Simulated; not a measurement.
# As_S in Ga2S3 (Cc), charge −1

How does the lattice of Ga2S3 (Cc) respond to As_S at charge −1, and which states lie at the filling edge? The model is a cell of 40 host atoms with 1 S taken out and 1 As put in.

Main program and level: unnamed code; plane-wave PAW DFT, PBEsol; relaxation and single points of a defect supercell at fixed charge in a uniform background.

## Step 1: Starting point

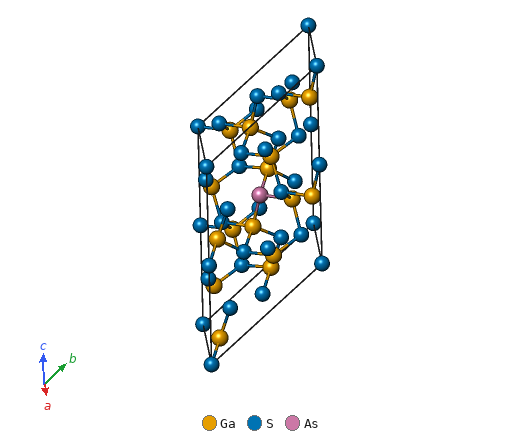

The cell as given, slightly off an axis (gallium orange, sulfur blue, arsenic pink). Bonds to atoms that aren't drawn are left out. Some periodic images of atoms are drawn too.

The cell holds 40 atoms: 16 Ga, 23 S and 1 As. Cell: a = 9.483 Å, b = 9.617 Å, c = 12.829 Å, α = 47.4°, β = 89.7°, γ = 84.4°. It derives from Ga2S3 (space group Cc). Nearest the centre at fractional (0.216, 0.779, 0.380): As21 at 0.00 Å, Ga5 at 2.31 Å, Ga13 at 2.31 Å, Ga1 at 2.33 Å, S38 at 3.51 Å, S27 at 3.59 Å, S30 at 3.62 Å, S36 at 3.63 Å. The cell carries charge −1.

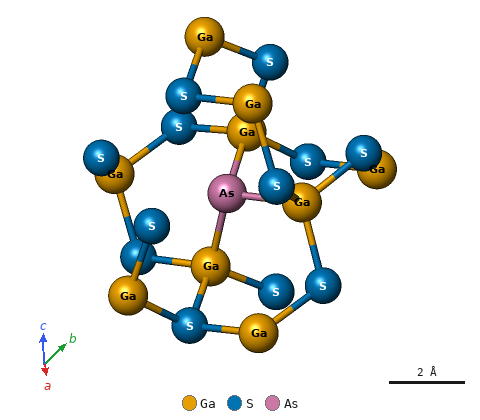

The atoms within 5 Å of the centre.

The host's dielectric constants go in as inputs: principal values (6.13, 6.28, 6.46) for the electrons alone, principal values (8.57, 9.32, 13.43) with the ions, computed on the host (DFPT, PBEsol).

The cell's shortest repeat is 9.5 Å.

## Step 2: Geometry, PBEsol

The atoms start from small random displacements. Forces are taken at one point at (¼, ¼, ¼). The cell holds 1 electron more than the neutral one, with a uniform background that keeps it neutral on the whole.

qm1.relax/input.yaml reads:

```yaml
crystal:
  lattice:
    - [-3.60433986, 6.3936477, 6.00532851]
    - [7.51825007, 0.0, 5.99686304]
    - [11.12258993, 6.3936477, -0.00846546]
  atoms:
    - { symbol: Ga, position: [0.32505028, 0.05559393, 0.24172776] }
    - { symbol: Ga, position: [0.32505028, 0.05559393, 0.74172776] }
    - { symbol: Ga, position: [0.82505028, 0.55559393, 0.24172776] }
    - { symbol: Ga, position: [0.82505028, 0.55559393, 0.74172776] }
    - { symbol: Ga, position: [0.00827224, 0.87237197, 0.42494972] }
    - { symbol: Ga, position: [0.00827224, 0.87237197, 0.92494972] }
    - { symbol: Ga, position: [0.50827224, 0.37237197, 0.42494972] }
    - { symbol: Ga, position: [0.50827224, 0.37237197, 0.92494972] }
    - { symbol: Ga, position: [0.00594654, 0.36562556, 0.09077642] }
    - { symbol: Ga, position: [0.00594654, 0.36562556, 0.59077642] }
    - { symbol: Ga, position: [0.50594654, 0.86562556, 0.09077642] }
    - { symbol: Ga, position: [0.50594654, 0.86562556, 0.59077642] }
    - { symbol: Ga, position: [0.15922358, 0.71234853, 0.24405346] }
    - { symbol: Ga, position: [0.15922358, 0.71234853, 0.74405346] }
    - { symbol: Ga, position: [0.65922358, 0.21234853, 0.24405346] }
    - { symbol: Ga, position: [0.65922358, 0.21234853, 0.74405346] }
    - { symbol: S, position: [0.36963043, 0.1252303, 0.03409942] }
    - { symbol: S, position: [0.36963043, 0.1252303, 0.53409942] }
    - { symbol: S, position: [0.86963043, 0.6252303, 0.03409942] }
    - { symbol: S, position: [0.86963043, 0.6252303, 0.53409942] }
    - { symbol: As, position: [0.21590058, 0.77896014, 0.38036957] }
    - { symbol: S, position: [0.21590058, 0.77896014, 0.88036957] }
    - { symbol: S, position: [0.71590058, 0.27896014, 0.38036957] }
    - { symbol: S, position: [0.71590058, 0.27896014, 0.88036957] }
    - { symbol: S, position: [0.04028686, 0.44651973, 0.37604038] }
    - { symbol: S, position: [0.04028686, 0.44651973, 0.87604038] }
    - { symbol: S, position: [0.54028686, 0.94651973, 0.37604038] }
    - { symbol: S, position: [0.54028686, 0.94651973, 0.87604038] }
    - { symbol: S, position: [0.37395962, 0.61284697, 0.20971314] }
    - { symbol: S, position: [0.37395962, 0.61284697, 0.70971314] }
    - { symbol: S, position: [0.87395962, 0.11284697, 0.20971314] }
    - { symbol: S, position: [0.87395962, 0.11284697, 0.70971314] }
    - { symbol: S, position: [0.05019046, 0.96692292, 0.03646361] }
    - { symbol: S, position: [0.05019046, 0.96692292, 0.53646361] }
    - { symbol: S, position: [0.55019046, 0.46692292, 0.03646361] }
    - { symbol: S, position: [0.55019046, 0.46692292, 0.53646361] }
    - { symbol: S, position: [0.21353639, 0.30357699, 0.19980954] }
    - { symbol: S, position: [0.21353639, 0.30357699, 0.69980954] }
    - { symbol: S, position: [0.71353639, 0.80357699, 0.19980954] }
    - { symbol: S, position: [0.71353639, 0.80357699, 0.69980954] }
  host:
    repeats: [1, 1, 1]
    atoms:
      - { symbol: Ga, position: [0.32505028, 0.05559393, 0.24172776] }
      - { symbol: Ga, position: [0.32505028, 0.05559393, 0.74172776] }
      # ... 38 more atoms of the perfect host
total_charge: -1
basis:
  ecutwfc: 420
  xc_grid: 2
hamiltonian:
  xc: pbesol
kpoints:
  mp_grid: { grid: [1, 1, 1], shift: [0.25, 0.25, 0.25] }
scf:
  occupations: { method: fixed }
  max_iter: 100
output:
  forces: true
  charged_corrections:
    epsilon: [[6.16, 0.0, -0.09], [0.0, 6.28, 0.0], [-0.09, 0.0, 6.43]]
    static_epsilon: [[9.45, 0.0, -1.87], [0.0, 9.32, 0.0], [-1.87, 0.0, 12.55]]
    defect_position: [0.212837, 0.784322, 0.375729]
relax:
  f_tol: 0.01
  max_steps: 80
  random_displacement: { seed: 9944 }
checkpoint:
  write: "../qm1.relax.run"
  compress: false
  write_wavefunctions: true
  write_every: 100000
```

On the command line:

```bash
dft run input.yaml --threads 2 --pin off --max-ram 3768MiB --backend cpu --events-out ev --progress --plain --runs-dir out
```

Numbers of over 12 decimals in the logs are rounded to 6 here.

What it wrote:

```text
[... repeated set-up lines and file paths are left out, and long positions are rounded to six places ...]
Engine: dft, aarch64-unknown-linux-gnu
Pseudopotentials: kind: paw
Pseudopotential: Ga, paw, valence charge 13, recommended cutoff 420 eV (normal), Ga.paw
Pseudopotential: S, paw, valence charge 6, recommended cutoff 420 eV (normal), S.paw
Pseudopotential: As, paw, valence charge 15, recommended cutoff 420 eV (normal), As.paw
Functional definition: PBEsol
  exchange = pbesol_x
  correlation = pbesol_c
Crystal: 40 atoms, lattice volume = 853.735 Å³
Basis set: ecut = 420 eV, 16707 PW (Γ), exchange–correlation on 128×144×180 points (8 copies of the dense FFT grid, shifted against one another)
Bands: 221, of which v1, the nominal top of the filled ones, is band 181 counted from 1 (180 counted from 0)
Symmetry: 1 space group operations
k-points: 1
Non-local potential: Ga, projectors of the file, l = 0: 2, l = 1: 2, l = 2: 3, l = 3: 1
Non-local potential: S, projectors of the file, l = 0: 2, l = 1: 2, l = 2: 2
Non-local potential: As, projectors of the file, l = 0: 2, l = 1: 2, l = 2: 3, l = 3: 1
PAW form: soft (Blöchl's): semilocal exchange-correlation on the pseudo side does not see the compensation charge
PAW frozen core: Ga, regenerated for the run's functional, and the local potential with it (the file was generated under x = pbe(κ = 0.804, μ = 0.219515), c = pbe(β = 0.066725))
PAW frozen core: S, regenerated for the run's functional, and the local potential with it (the file was generated under x = pbe(κ = 0.804, μ = 0.219515), c = pbe(β = 0.066725))
PAW frozen core: As, regenerated for the run's functional, and the local potential with it (the file was generated under x = pbe(κ = 0.804, μ = 0.219515), c = pbe(β = 0.066725))
PAW one-centre angular grid: Ga, 590 points (default); XC on 64 Gauss nodes
PAW one-centre angular grid: S, 110 points (default); XC on 64 Gauss nodes
PAW one-centre angular grid: As, 590 points (default); XC on 64 Gauss nodes
Initial density: superposition of atomic densities (neutral atoms scaled as one to the charged cell's electrons: chi_scale 0, normalization atom), corrected by the library's trained network
Initial wavefunctions: pseudopotential atomic-orbital guess
Functional: x = pbesol(κ = 0.804, μ = 0.123457), c = pbesol(β = 0.046)
SCF iter   1: F=—  HF=-85075.598960 eV  |F-HF|=—  |Δ(HF+E_count)|=         —  Δρ=1.13e-2  dr2=7.59e-1  ethr=1.77e-3  ⟨swp⟩=5.0  Hψ=764  notcnv=0  defer=37
preconditioner: auto → Resta (q_TF=auto, 2.365 Å⁻¹)  ε∞=4.1  [insulator: Δε(μ)=1.881 eV  Ē_g=13.547 eV  n_scr=196 (ndim 8)  ℏωp=23.8 eV  f_vac=0.021  ε∞_Penn≈4.1]
SCF iter   2: F=—  HF=-85075.327218 eV  |F-HF|=—  |Δ(HF+E_count)|=   2.72e-1  Δρ=3.25e-3  dr2=1.09e-1  ethr=2.10e-4  ⟨swp⟩=2.0  Hψ=420  notcnv=0  defer=38
SCF iter   3: F=—  HF=-85075.279658 eV  |F-HF|=—  |Δ(HF+E_count)|=   4.76e-2  Δρ=1.76e-3  dr2=3.29e-2  ethr=3.01e-5  ⟨swp⟩=2.0  Hψ=365  notcnv=0  defer=38
SCF iter   4: F=—  HF=-85075.271421 eV  |F-HF|=—  |Δ(HF+E_count)|=   8.24e-3  Δρ=5.72e-4  dr2=2.90e-3  ethr=9.09e-6  ⟨swp⟩=2.0  Hψ=365  notcnv=0  defer=38
SCF iter   5: F=—  HF=-85075.273079 eV  |F-HF|=—  |Δ(HF+E_count)|=   1.66e-3  Δρ=1.37e-4  dr2=1.59e-4  ethr=8.02e-7  ⟨swp⟩=2.0  Hψ=370  notcnv=0  defer=38
SCF iter   6: F=—  HF=-85075.273638 eV  |F-HF|=—  |Δ(HF+E_count)|=   5.59e-4  Δρ=4.26e-5  dr2=2.69e-5  ethr=4.40e-8  ⟨swp⟩=2.0  Hψ=402  notcnv=0  defer=34
SCF iter   7: F=—  HF=-85075.273645 eV  |F-HF|=—  |Δ(HF+E_count)|=   6.62e-6  Δρ=2.13e-5  dr2=4.16e-6  ethr=7.42e-9  ⟨swp⟩=2.0  Hψ=368  notcnv=0  defer=34
SCF iter   8: F=-85075.273651 eV  HF=-85075.273652 eV  |F-HF|=7.92e-7  |Δ(HF+E_count)|=   7.07e-6  Δρ=9.33e-6  dr2=9.53e-7  ethr=6.91e-10  ⟨swp⟩=4.0  Hψ=768  notcnv=0
SCF 1 converged in 8 iterations: F = -85075.273651 eV  dr2 = 9.53e-7
  greatest PAW one-centre occupation: 0.999 electrons in one spin orbital (limit 2), on the As atom at site 20 (counted from 0), in its partial waves of l = 2
relax step   1: F+E_penalty+E_count = -85075.27365082 eV  Δ(F+E_penalty+E_count) = +0.000e0 eV  max|allowed force component| = 1.617e0 eV/Å  Δτ_max = 0.0000 Å  (8 SCF iters, dr2 threshold 2.50e-6 eV, accepted)
[... the SCF cycles and remarks between the steps are left out from here to the last step ...]
relax step   2: F+E_penalty+E_count = -85076.17997391 eV  Δ(F+E_penalty+E_count) = -9.063e-1 eV  max|allowed force component| = 7.128e-1 eV/Å  Δτ_max = 0.1992 Å  (5 SCF iters, dr2 threshold 1.00e-4 eV, accepted)
relax step   3: F+E_penalty+E_count = -85076.41013371 eV  Δ(F+E_penalty+E_count) = -2.302e-1 eV  max|allowed force component| = 1.646e-1 eV/Å  Δτ_max = 0.1903 Å  (5 SCF iters, dr2 threshold 3.18e-5 eV, accepted)
relax step   4: F+E_penalty+E_count = -85076.43466679 eV  Δ(F+E_penalty+E_count) = -2.453e-2 eV  max|allowed force component| = 7.942e-2 eV/Å  Δτ_max = 0.0347 Å  (6 SCF iters, dr2 threshold 1.69e-6 eV, accepted)
relax step   5: F+E_penalty+E_count = -85076.43827602 eV  Δ(F+E_penalty+E_count) = -3.609e-3 eV  max|allowed force component| = 1.217e-1 eV/Å  Δτ_max = 0.0689 Å  (7 SCF iters, dr2 threshold 3.94e-7 eV, accepted)
relax step   6: F+E_penalty+E_count = -85076.44543373 eV  Δ(F+E_penalty+E_count) = -7.158e-3 eV  max|allowed force component| = 2.886e-2 eV/Å  Δτ_max = 0.0302 Å  (5 SCF iters, dr2 threshold 3.45e-6 eV, accepted)
relax step   7: F+E_penalty+E_count = -85076.44638329 eV  Δ(F+E_penalty+E_count) = -9.496e-4 eV  max|allowed force component| = 1.725e-2 eV/Å  Δτ_max = 0.0175 Å  (6 SCF iters, accepted)
SCF iter   1: F=—  HF=-85076.446168 eV  |F-HF|=—  |Δ(HF+E_count)|=         —  Δρ=3.07e-4  dr2=3.21e-4  ethr=7.41e-7  ⟨swp⟩=5.0  Hψ=502  notcnv=0  defer=38
SCF iter   2: F=—  HF=-85076.446108 eV  |F-HF|=—  |Δ(HF+E_count)|=   6.05e-5  Δρ=1.55e-4  dr2=8.25e-5  ethr=8.86e-8  ⟨swp⟩=1.0  Hψ=242  notcnv=0  defer=37
SCF iter   3: F=—  HF=-85076.446527 eV  |F-HF|=—  |Δ(HF+E_count)|=   4.19e-4  Δρ=1.63e-5  dr2=3.07e-6  ethr=2.28e-8  ⟨swp⟩=2.0  Hψ=345  notcnv=0  defer=33
SCF iter   4: F=—  HF=-85076.446527 eV  |F-HF|=—  |Δ(HF+E_count)|=   4.62e-8  Δρ=7.70e-6  dr2=5.60e-7  ethr=8.48e-10  ⟨swp⟩=2.0  Hψ=369  notcnv=0  defer=33
SCF iter   5: F=-85076.446527 eV  HF=-85076.446527 eV  |F-HF|=3.91e-8  |Δ(HF+E_count)|=   2.47e-7  Δρ=2.89e-6  dr2=7.41e-8  ethr=2.76e-11  ⟨swp⟩=2.0  Hψ=775  notcnv=0
SCF 8 converged in 5 iterations: F = -85076.446527 eV  dr2 = 7.41e-8
relax step   8: F+E_penalty+E_count = -85076.44652657 eV  Δ(F+E_penalty+E_count) = -1.433e-4 eV  max|allowed force component| = 6.643e-3 eV/Å  Δτ_max = 0.0060 Å  (5 SCF iters, accepted)
NSCF: frozen V_eff on 1 k-points
the band table was solved once a step of the walk had ended and its energy, with any forces and stress, was formed, with the checks that follow a solve (1013 applications of the Hamiltonian). They found nothing against the state; [...]
SCF converged after 5 iterations
Free energy (F): -85076.446527 eV
Harris-Foulkes:  -85076.446527 eV  (|F-HF|=3.91e-8)
Internal energy: -85076.446527 eV  (E = F + TS)
E sigma→0 (E₀):  -85076.446527 eV
Fermi energy:    5.814364 eV
--- Per-component energies (eV) ---
  E_band       = -1654.165538
  E_kinetic    = 4414.090480
  E_local      = -42362.376152  (includes V_loc(G=0)·N_el)
  E_nonlocal   = 6838.447343
  E_hartree    = 19494.787141
  E_xc         = -3384.796066
  E_vxc        = -3017.909181  (∫ρ·V_xc dr)
  E_paw        = -46452.451478  (= ΣΔE_a)
  E_vpaw       = -6515.991051  (= ΣTr[D̂ρ^β])
  E_aug_tail   = -0.001888  (compensation charges beyond the density's cutoff)
  E_ewald      = -23640.344816
  E_core_change = 16.198908  (= ΣΔE_core)
  E_smearing   = -0.000000  (= −TS)
  E_closure    = -0.000000  (closes the sum)
  E_deformation_potential = -12.282304  (in the stress; not in F)
  Σ components = -85076.446527   (vs F -85076.446527, Δ=0.00e0)
--- Forces (eV/Å), atoms counted from 1 ---
  atom   1  Ga    -0.00278292     0.00039535     0.00291285
  atom   2  Ga     0.00098114     0.00322227     0.00035180
  atom   3  Ga     0.00370738     0.00664323    -0.00000055
  atom   4  Ga     0.00208326    -0.00008692     0.00327996
  atom   5  Ga     0.00268643     0.00052520    -0.00185926
  atom   6  Ga     0.00633487    -0.00385093     0.00279740
  atom   7  Ga     0.00131189    -0.00469770    -0.00015083
  atom   8  Ga     0.00278751     0.00048124     0.00005936
  atom   9  Ga    -0.00561293     0.00032676     0.00133817
  atom  10  Ga     0.00103616    -0.00263796    -0.00470319
  atom  11  Ga    -0.00110466    -0.00492263    -0.00107056
  atom  12  Ga    -0.00124366     0.00255790    -0.00354176
  atom  13  Ga     0.00045950     0.00027806    -0.00227651
  atom  14  Ga    -0.00420111     0.00120112    -0.00379652
  atom  15  Ga    -0.00006872    -0.00254328    -0.00270570
  atom  16  Ga    -0.00255831     0.00448835    -0.00096379
  atom  17  S      0.00257346     0.00201081    -0.00170737
  atom  18  S     -0.00169658     0.00145602    -0.00108413
  atom  19  S     -0.00144747     0.00280218    -0.00158903
  atom  20  S     -0.00017525     0.00099160     0.00091231
  atom  21  As     0.00150078     0.00378293    -0.00459606
  atom  22  S      0.00017360    -0.00074110    -0.00149454
  atom  23  S     -0.00048236    -0.00080870     0.00188825
  atom  24  S      0.00013706    -0.00373877    -0.00097233
  atom  25  S     -0.00231864    -0.00480376     0.00209756
  atom  26  S      0.00052850     0.00131431     0.00144705
  atom  27  S     -0.00045043    -0.00152243     0.00233201
  atom  28  S     -0.00221419     0.00018623     0.00169864
  atom  29  S     -0.00117567     0.00210169     0.00191026
  atom  30  S      0.00262887     0.00063276    -0.00042014
  atom  31  S      0.00359922    -0.00049320    -0.00229832
  atom  32  S     -0.00646182     0.00047637     0.00487157
  atom  33  S     -0.00111605     0.00099691    -0.00008597
  atom  34  S     -0.00381553     0.00009271     0.00143585
  atom  35  S      0.00168836    -0.00064072     0.00043251
  atom  36  S     -0.00051108     0.00082977     0.00231875
  atom  37  S      0.00548365    -0.00383289     0.00396956
  atom  38  S     -0.00111830    -0.00133929    -0.00155825
  atom  39  S     -0.00335886     0.00170417     0.00163997
  atom  40  S      0.00420814    -0.00283805    -0.00083319
  max |Σ_I F_I| component: 1.42e-5 eV/Å
--- Charged-cell corrections in eV (Makov–Payne, q = -1.000 e, ε = [[9.450, 0.000, -1.870], [0.000, 9.320, 0.000], [-1.870, 0.000, 12.550]]) ---
  F (periodic)     = -85076.446527  (uncorrected; the corrections below are reported, never added to it)
  E_corr1          = +0.209135  (monopole, q²α_M/2ε̄L, of the cell on which ε is isotropic)
  F Makov-Payne    = -85076.237391  (F + E_corr1; no measured alignment; for a localised charge, not one spread in a band: unchecked)
  no potential alignment in this run, which stands beside a crystal: run the host's input off dft write-host-input, and read the two finished runs by dft place-levels (neither reads a slab, a wire or a sheet, whose cell leaves a vacuum)
--- Band table (eV) ---
  k-point 0: bands = ["-28.3122", "-28.3048", "-28.2923", "-28.2790", [... 213 left out ...] "11.3659", "11.3715", "11.4675", "11.5688"]
--- Relaxed structure (8 steps of the walk, 8 accepted, 0 SCFs on fresh bases) ---
  F+E_penalty+E_count = -85076.44652657 eV   max|allowed force component| = 6.643e-3 eV/Å
  atoms:
    - { symbol: Ga, position: [0.315240, 0.047055, 0.244804] }
    - { symbol: Ga, position: [0.321459, 0.057572, 0.738631] }
    - { symbol: Ga, position: [0.824605, 0.556500, 0.240840] }
    - { symbol: Ga, position: [0.822955, 0.559159, 0.737810] }
    - { symbol: Ga, position: [0.019098, 0.865409, 0.426176] }
    - { symbol: Ga, position: [0.009049, 0.871466, 0.927072] }
    - { symbol: Ga, position: [0.506490, 0.375928, 0.419359] }
    - { symbol: Ga, position: [0.508067, 0.372565, 0.926125] }
    - { symbol: Ga, position: [0.006415, 0.365007, 0.091159] }
    - { symbol: Ga, position: [-0.000418, 0.370170, 0.586461] }
    - { symbol: Ga, position: [0.502562, 0.866911, 0.088883] }
    - { symbol: Ga, position: [0.505727, 0.870586, 0.585850] }
    - { symbol: Ga, position: [0.162371, 0.711810, 0.252034] }
    - { symbol: Ga, position: [0.156222, 0.717772, 0.740517] }
    - { symbol: Ga, position: [0.663672, 0.214036, 0.243218] }
    - { symbol: Ga, position: [0.658338, 0.213498, 0.742642] }
    - { symbol: S, position: [0.371021, 0.128188, 0.031318] }
    - { symbol: S, position: [0.367012, 0.127917, 0.531124] }
    - { symbol: S, position: [0.869395, 0.625331, 0.033603] }
    - { symbol: S, position: [0.863419, 0.627228, 0.531965] }
    - { symbol: As, position: [0.240353, 0.737217, 0.414660] }
    - { symbol: S, position: [0.215355, 0.779903, 0.878996] }
    - { symbol: S, position: [0.716874, 0.279800, 0.380552] }
    - { symbol: S, position: [0.714255, 0.282268, 0.877608] }
    - { symbol: S, position: [0.037102, 0.445648, 0.375250] }
    - { symbol: S, position: [0.036774, 0.452191, 0.872876] }
    - { symbol: S, position: [0.539288, 0.957757, 0.370931] }
    - { symbol: S, position: [0.536411, 0.951706, 0.872101] }
    - { symbol: S, position: [0.374145, 0.612250, 0.204433] }
    - { symbol: S, position: [0.374041, 0.615938, 0.711024] }
    - { symbol: S, position: [0.876903, 0.111940, 0.211397] }
    - { symbol: S, position: [0.872802, 0.110715, 0.712258] }
    - { symbol: S, position: [0.056652, 0.963791, 0.038380] }
    - { symbol: S, position: [0.042504, 0.969353, 0.536801] }
    - { symbol: S, position: [0.561059, 0.471421, 0.032486] }
    - { symbol: S, position: [0.556308, 0.468749, 0.531304] }
    - { symbol: S, position: [0.220014, 0.317715, 0.183637] }
    - { symbol: S, position: [0.206668, 0.300088, 0.701634] }
    - { symbol: S, position: [0.713317, 0.809505, 0.192372] }
    - { symbol: S, position: [0.711697, 0.805947, 0.698233] }
```

Elapsed: 98 s, on 2 threads of Arm Neoverse V2, shared host; peak memory 1.4 GiB; 3.2 min of CPU time.

[end of part 1 of 2]

[Logs are printed without paths, hosts, clocks, repeated set-up lines and the standing remarks that a program may print on its own settings, such as how far it seeks lower states.]

[Hosts, paths, dates, database ids (printed as entryN), source tags and the programs' standing remarks are cut or masked in the printed files.]

[A defect's name tells the site on which it was built; relaxed atoms can leave that site.]

[For some hosts the program warned that the k-mesh of the response run may be too coarse for force constants and the static dielectric constant; such warnings are not shown here.]
